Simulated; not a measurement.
Geometry relaxation, with input and output: TiB (part 1 of 2)

TiB (F-43m, 2 atoms in the cell), computed with DFT PBEsol, scalar-relativistic, plane waves, PAW, no spin polarisation.

The structure derives from an entry of the Crystallography Open Database. It belongs to a series of runs on one base structure; here: elastic constants, atoms relaxed.

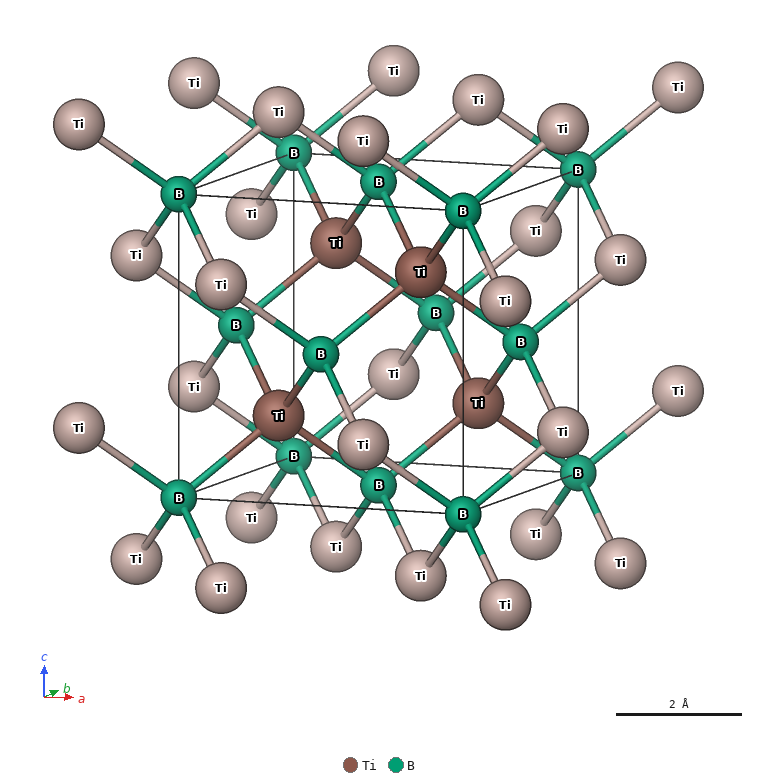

Figure 1. The starting structure (ball-and-stick view of the cell 4 times as large as that of the calculation, set on its symmetry axes, seen slightly off an axis; neighbours outside the cell are drawn fainter). An atom can appear more than once, as a periodic image. Near neighbours in the periodic cell (some may lie outside the picture): Ti has 4 B at 2.13 Å; B has 4 Ti at 2.13 Å.

Input file
```yaml
crystal:
  lattice:
    - [0.0, 2.4568284199, 2.4568284199]
    - [2.4568284199, 0.0, 2.4568284199]
    - [2.4568284199, 2.4568284199, 0.0]
  atoms:
    - { symbol: Ti, position: [0.75, 0.75, 0.75] }
    - { symbol: B, position: [0.0, 0.0, 0.0] }
basis:
  ecutwfc: 420
kpoints:
  mp_grid: { grid: [14, 14, 14] }
hamiltonian:
  xc: pbesol
scf:
  occupations: { method: fermi_dirac, width: 0.15 }
output:
  forces: true
  stress: true
  eigenvalues: true
elastic:
  mode: relaxed_ion
  amplitude: 0.005
```

Hardware: 1 thread of Arm Neoverse V2, 24 GiB of memory available, shared host.

Launched with:
```bash
dft run input.yaml --threads 1 --pin off --max-ram 3072MiB --backend cpu --events-out ev --progress --plain --runs-dir out
```

The program's output
```
band count auto-derived: 13 (N_el = 15.0; filled up to band 8; 12 by the electrons, moments and atoms)
Engine: dft, aarch64-unknown-linux-gnu
Pseudopotentials: kind: paw
Pseudopotential: Ti, paw, valence charge 12, recommended cutoff 420 eV (normal), Ti.paw
Pseudopotential: B, paw, valence charge 3, recommended cutoff 420 eV (normal), B.paw
Functional definition: PBEsol
  exchange = pbesol_x
  correlation = pbesol_c
Crystal: 2 atoms, lattice volume = 29.659 Å³
Basis set: ecut = 420 eV, 561 PW (Γ), exchange–correlation on 48×48×48 points (8 copies of the dense FFT grid, shifted against one another)
Bands: 13, of which v1, the nominal top of the filled ones, is band 8 counted from 1 (7 counted from 0)
Symmetry: 24 space group operations
Space group: F-43m (ITA 216), of the structure as read, at distance tolerance 3.1e-5 Å
k-points: 104 of 2744 (time reversal used)
Non-local potential: Ti, projectors of the file, l = 0: 3, l = 1: 2, l = 2: 3, l = 3: 1
Non-local potential: B, projectors of the file, l = 0: 2, l = 1: 2, l = 2: 1
PAW form: soft (Blöchl's): semilocal exchange-correlation on the pseudo side does not see the compensation charge
PAW frozen core: Ti, regenerated for the run's functional, and the local potential with it (the file was generated under x = pbe(κ = 0.804, μ = 0.2195149727645171), c = pbe(β = 0.06672455060314922))
PAW frozen core: B, regenerated for the run's functional, and the local potential with it (the file was generated under x = pbe(κ = 0.804, μ = 0.2195149727645171), c = pbe(β = 0.06672455060314922))
PAW one-centre angular grid: Ti, 590 points (default); XC on 64 Gauss nodes
PAW one-centre angular grid: B, 110 points (default); XC on 64 Gauss nodes
Initial density: superposition of atomic densities (neutral atoms: chi_scale 0, normalization atom), corrected by the library's trained network
Initial wavefunctions: pseudopotential atomic-orbital guess
Functional: x = pbesol(κ = 0.804, μ = 0.12345679012345678), c = pbesol(β = 0.046)
SCF iter   1: F=—  HF=-2625.087226 eV  |F-HF|=—  |Δ(HF+E_count)|=         —  Δρ=5.74e-3  dr2=1.07e-2  ethr=1.77e-3  ⟨swp⟩=4.8  Hψ=6524  notcnv=0
preconditioner: auto → none  [metal: Δε(μ)=0.019 eV  Ē_g=6.173 eV  σ=0.150 eV  W_gap=0.03  n_scr=8 (ndim 8)  ℏωp=18.0 eV  f_vac=0.000  D(μ)=1.75/eV (n_scr^D=14)  sad-step TF]
SCF iter   2: F=—  HF=-2625.084920 eV  |F-HF|=—  |Δ(HF+E_count)|=   2.31e-3  Δρ=3.49e-3  dr2=4.76e-3  ethr=7.15e-5  ⟨swp⟩=1.0  Hψ=2184  notcnv=0
SCF iter   3: F=—  HF=-2625.083598 eV  |F-HF|=—  |Δ(HF+E_count)|=   1.32e-3  Δρ=4.13e-4  dr2=6.48e-5  ethr=3.18e-5  ⟨swp⟩=2.0  Hψ=1714  notcnv=0
SCF iter   4: F=—  HF=-2625.083590 eV  |F-HF|=—  |Δ(HF+E_count)|=   7.49e-6  Δρ=6.64e-5  dr2=1.52e-6  ethr=4.32e-7  ⟨swp⟩=1.9  Hψ=1680  notcnv=0
SCF iter   5: F=—  HF=-2625.083590 eV  |F-HF|=—  |Δ(HF+E_count)|=   6.59e-7  Δρ=3.74e-6  dr2=2.89e-9  ethr=1.01e-8  ⟨swp⟩=2.0  Hψ=1568  notcnv=0
SCF iter   6: F=—  HF=-2625.083590 eV  |F-HF|=—  |Δ(HF+E_count)|=   1.66e-9  Δρ=5.88e-7  dr2=6.54e-11  ethr=1.92e-11  ⟨swp⟩=2.4  Hψ=1988  notcnv=0
SCF iter   7: F=—  HF=-2625.083590 eV  |F-HF|=—  |Δ(HF+E_count)|=  1.05e-11  Δρ=6.06e-8  dr2=9.75e-13  ethr=4.36e-13 (applied; sched 1.00e-12)  ⟨swp⟩=2.7  Hψ=2100  notcnv=0
SCF iter   8: F=-2625.083590 eV  HF=-2625.083590 eV  |F-HF|=0.00e0  |Δ(HF+E_count)|=    0.00e0  Δρ=9.70e-9  dr2=2.54e-14  ethr=1.00e-12  ⟨swp⟩=4.0  Hψ=3789  notcnv=0
SCF 1 converged in 8 iterations: F = -2625.083590 eV  dr2 = 2.54e-14
  greatest PAW one-centre occupation: 0.999 electrons in one spin orbital (limit 2), on the Ti atom at site 0 (counted from 0), in its partial waves of l = 0
Crystal: 2 atoms, lattice volume = 29.362 Å³
Basis set: ecut = 420 eV, 553 PW (Γ), exchange–correlation on 48×48×48 points (8 copies of the dense FFT grid, shifted against one another)
Symmetry: 8 space group operations
k-points: 244 of 2744 (time reversal used)
Initial density: handed on by an earlier stage of this run
Initial wavefunctions: those handed on with the density
iter 1 solved again at ethr=6.05e-6 eV; its pass at ethr=3.10e-3 eV (dr2=9.08e-4 eV) is discarded
SCF iter   1: F=—  HF=-2625.083035 eV  |F-HF|=—  |Δ(HF+E_count)|=         —  Δρ=1.47e-3  dr2=8.41e-4  ethr=6.05e-6  ⟨swp⟩=1.7  Hψ=19062  notcnv=0
preconditioner: auto → none  [metal: Δε(μ)=0.024 eV  Ē_g=6.229 eV  σ=0.150 eV  W_gap=0.04  n_scr=8 (ndim 8)  ℏωp=18.1 eV  f_vac=0.000  D(μ)=1.72/eV (n_scr^D=14)]
SCF iter   2: F=—  HF=-2625.082896 eV  |F-HF|=—  |Δ(HF+E_count)|=   1.38e-4  Δρ=6.57e-4  dr2=1.52e-4  ethr=5.61e-6  ⟨swp⟩=1.0  Hψ=3195  notcnv=0
SCF iter   3: F=—  HF=-2625.082870 eV  |F-HF|=—  |Δ(HF+E_count)|=   2.65e-5  Δρ=9.46e-5  dr2=2.62e-6  ethr=1.01e-6  ⟨swp⟩=1.4  Hψ=3486  notcnv=0
SCF iter   4: F=—  HF=-2625.082867 eV  |F-HF|=—  |Δ(HF+E_count)|=   2.68e-6  Δρ=1.39e-5  dr2=4.42e-8  ethr=1.74e-8  ⟨swp⟩=1.9  Hψ=3728  notcnv=0
SCF iter   5: F=—  HF=-2625.082868 eV  |F-HF|=—  |Δ(HF+E_count)|=   3.29e-7  Δρ=2.03e-6  dr2=9.01e-10  ethr=2.94e-10  ⟨swp⟩=2.4  Hψ=4309  notcnv=0
SCF iter   6: F=—  HF=-2625.082868 eV  |F-HF|=—  |Δ(HF+E_count)|=  1.06e-10  Δρ=2.03e-7  dr2=1.00e-11  ethr=6.00e-12  ⟨swp⟩=2.5  Hψ=4645  notcnv=0
SCF iter   7: F=—  HF=-2625.082868 eV  |F-HF|=—  |Δ(HF+E_count)|=    0.00e0  Δρ=2.66e-8  dr2=2.20e-13  ethr=6.66e-14 (applied; sched 1.00e-12)  ⟨swp⟩=2.2  Hψ=4309  notcnv=0
SCF iter   8: F=-2625.082868 eV  HF=-2625.082868 eV  |F-HF|=4.55e-13  |Δ(HF+E_count)|=    0.00e0  Δρ=3.80e-9  dr2=3.15e-15  ethr=1.00e-12  ⟨swp⟩=4.0  Hψ=8656  notcnv=0
SCF 2 converged in 8 iterations: F = -2625.082868 eV  dr2 = 3.15e-15
[... from here on the iterations of each SCF are left out, up to the last one ...]
Crystal: 2 atoms, lattice volume = 29.955 Å³
Basis set: ecut = 420 eV, 577 PW (Γ), exchange–correlation on 48×48×48 points (8 copies of the dense FFT grid, shifted against one another)
preconditioner: auto → none  [metal: Δε(μ)=0.023 eV  Ē_g=6.120 eV  σ=0.150 eV  W_gap=0.04  n_scr=8 (ndim 8)  ℏωp=18.0 eV  f_vac=0.000  D(μ)=1.77/eV (n_scr^D=14)]
SCF 3 converged in 6 iterations: F = -2625.082865 eV  dr2 = 1.67e-14
Crystal: 2 atoms, lattice volume = 29.807 Å³
Basis set: ecut = 420 eV, 569 PW (Γ), exchange–correlation on 48×48×48 points (8 copies of the dense FFT grid, shifted against one another)
preconditioner: auto → none  [metal: Δε(μ)=0.016 eV  Ē_g=6.145 eV  σ=0.150 eV  W_gap=0.03  n_scr=8 (ndim 8)  ℏωp=18.0 eV  f_vac=0.000  D(μ)=1.75/eV (n_scr^D=14)]
SCF 4 converged in 3 iterations: F = -2625.083413 eV  dr2 = 2.71e-14
Crystal: 2 atoms, lattice volume = 29.511 Å³
preconditioner: auto → none  [metal: Δε(μ)=0.014 eV  Ē_g=6.197 eV  σ=0.150 eV  W_gap=0.02  n_scr=8 (ndim 8)  ℏωp=18.1 eV  f_vac=0.000  D(μ)=1.73/eV (n_scr^D=14)]
SCF 5 converged in 3 iterations: F = -2625.083406 eV  dr2 = 3.32e-14
Crystal: 2 atoms, lattice volume = 29.658 Å³
Symmetry: 4 space group operations
k-points: 428 of 2744 (time reversal used)
Initial wavefunctions: pseudopotential atomic-orbital guess (no wavefunctions were taken with the density)
preconditioner: auto → none  [metal: Δε(μ)=0.013 eV  Ē_g=6.172 eV  σ=0.150 eV  W_gap=0.02  n_scr=8 (ndim 8)  ℏωp=18.0 eV  f_vac=0.000  D(μ)=1.74/eV (n_scr^D=14)]
SCF 6 converged in 8 iterations: F = -2625.082963 eV  dr2 = 2.52e-14
relax step   1: F+E_penalty+E_count = -2625.08296265 eV  Δ(F+E_penalty+E_count) = +0.000e0 eV  max|allowed force component| = 1.107e-1 eV/Å  Δτ_max = 0.0000 Å  (8 SCF iters, accepted)
preconditioner: auto → none  [metal: Δε(μ)=0.016 eV  Ē_g=6.171 eV  σ=0.150 eV  W_gap=0.03  n_scr=8 (ndim 8)  ℏωp=18.0 eV  f_vac=0.000  D(μ)=1.74/eV (n_scr^D=14)]
SCF 7 converged in 7 iterations: F = -2625.083448 eV  dr2 = 2.11e-14
relax step   2: F+E_penalty+E_count = -2625.08344850 eV  Δ(F+E_penalty+E_count) = -4.859e-4 eV  max|allowed force component| = 5.769e-2 eV/Å  Δτ_max = 0.0029 Å  (7 SCF iters, accepted)
preconditioner: auto → none  [metal: Δε(μ)=0.009 eV  Ē_g=6.171 eV  σ=0.150 eV  W_gap=0.01  n_scr=8 (ndim 8)  ℏωp=18.0 eV  f_vac=0.000  D(μ)=1.74/eV (n_scr^D=14)]
SCF 8 converged in 7 iterations: F = -2625.083630 eV  dr2 = 6.21e-14
relax step   3: F+E_penalty+E_count = -2625.08362979 eV  Δ(F+E_penalty+E_count) = -1.813e-4 eV  max|allowed force component| = 2.205e-5 eV/Å  Δτ_max = 0.0031 Å  (7 SCF iters, accepted)
preconditioner: auto → none  [metal: Δε(μ)=0.011 eV  Ē_g=6.171 eV  σ=0.150 eV  W_gap=0.02  n_scr=8 (ndim 8)  ℏωp=18.0 eV  f_vac=0.000  D(μ)=1.74/eV (n_scr^D=14)]
SCF 9 converged in 8 iterations: F = -2625.083630 eV  dr2 = 7.65e-17
preconditioner: auto → none  [metal: Δε(μ)=0.005 eV  Ē_g=6.171 eV  σ=0.150 eV  W_gap=0.01  n_scr=8 (ndim 8)  ℏωp=18.0 eV  f_vac=0.000  D(μ)=1.74/eV (n_scr^D=14)]
SCF 10 converged in 8 iterations: F = -2625.083433 eV  dr2 = 6.99e-15
relax step   1: F+E_penalty+E_count = -2625.08343342 eV  Δ(F+E_penalty+E_count) = +0.000e0 eV  max|allowed force component| = 5.533e-2 eV/Å  Δτ_max = 0.0000 Å  (8 SCF iters, accepted)
preconditioner: auto → none  [metal: Δε(μ)=0.017 eV  Ē_g=6.171 eV  σ=0.150 eV  W_gap=0.03  n_scr=8 (ndim 8)  ℏωp=18.0 eV  f_vac=0.000  D(μ)=1.74/eV (n_scr^D=14)]
SCF 11 converged in 7 iterations: F = -2625.083600 eV  dr2 = 2.26e-14
relax step   2: F+E_penalty+E_count = -2625.08360017 eV  Δ(F+E_penalty+E_count) = -1.667e-4 eV  max|allowed force component| = 1.022e-5 eV/Å  Δτ_max = 0.0030 Å  (7 SCF iters, accepted)
preconditioner: auto → none  [metal: Δε(μ)=0.015 eV  Ē_g=6.171 eV  σ=0.150 eV  W_gap=0.03  n_scr=8 (ndim 8)  ℏωp=18.0 eV  f_vac=0.000  D(μ)=1.74/eV (n_scr^D=14)]
SCF 12 converged in 8 iterations: F = -2625.083600 eV  dr2 = 1.35e-16
SCF 13 converged in 8 iterations: F = -2625.083433 eV  dr2 = 7.03e-15
relax step   1: F+E_penalty+E_count = -2625.08343342 eV  Δ(F+E_penalty+E_count) = +0.000e0 eV  max|allowed force component| = 5.533e-2 eV/Å  Δτ_max = 0.0000 Å  (8 SCF iters, accepted)
SCF 14 converged in 7 iterations: F = -2625.083600 eV  dr2 = 2.26e-14
relax step   2: F+E_penalty+E_count = -2625.08360017 eV  Δ(F+E_penalty+E_count) = -1.667e-4 eV  max|allowed force component| = 1.714e-9 eV/Å  Δτ_max = 0.0030 Å  (7 SCF iters, accepted)
SCF 15 converged in 8 iterations: F = -2625.083600 eV  dr2 = 1.42e-16
SCF 16 converged in 8 iterations: F = -2625.082963 eV  dr2 = 2.54e-14
relax step   1: F+E_penalty+E_count = -2625.08296265 eV  Δ(F+E_penalty+E_count) = +0.000e0 eV  max|allowed force component| = 1.107e-1 eV/Å  Δτ_max = 0.0000 Å  (8 SCF iters, accepted)
preconditioner: auto → none  [metal: Δε(μ)=0.007 eV  Ē_g=6.171 eV  σ=0.150 eV  W_gap=0.01  n_scr=8 (ndim 8)  ℏωp=18.0 eV  f_vac=0.000  D(μ)=1.74/eV (n_scr^D=14)]
SCF 17 converged in 7 iterations: F = -2625.083630 eV  dr2 = 9.26e-14
relax step   2: F+E_penalty+E_count = -2625.08362979 eV  Δ(F+E_penalty+E_count) = -6.671e-4 eV  max|allowed force component| = 5.458e-9 eV/Å  Δτ_max = 0.0060 Å  (7 SCF iters, accepted)
iter 1 solved again at ethr=1.00e-12 eV; its pass at ethr=3.10e-3 eV (dr2=1.84e-12 eV) is discarded
```

The PBEsol elastic-constant run behind this (2 atoms in its input) took 2.6 min of wall time on one thread of Arm Neoverse V2. The machine was shared, and the program was a development build.
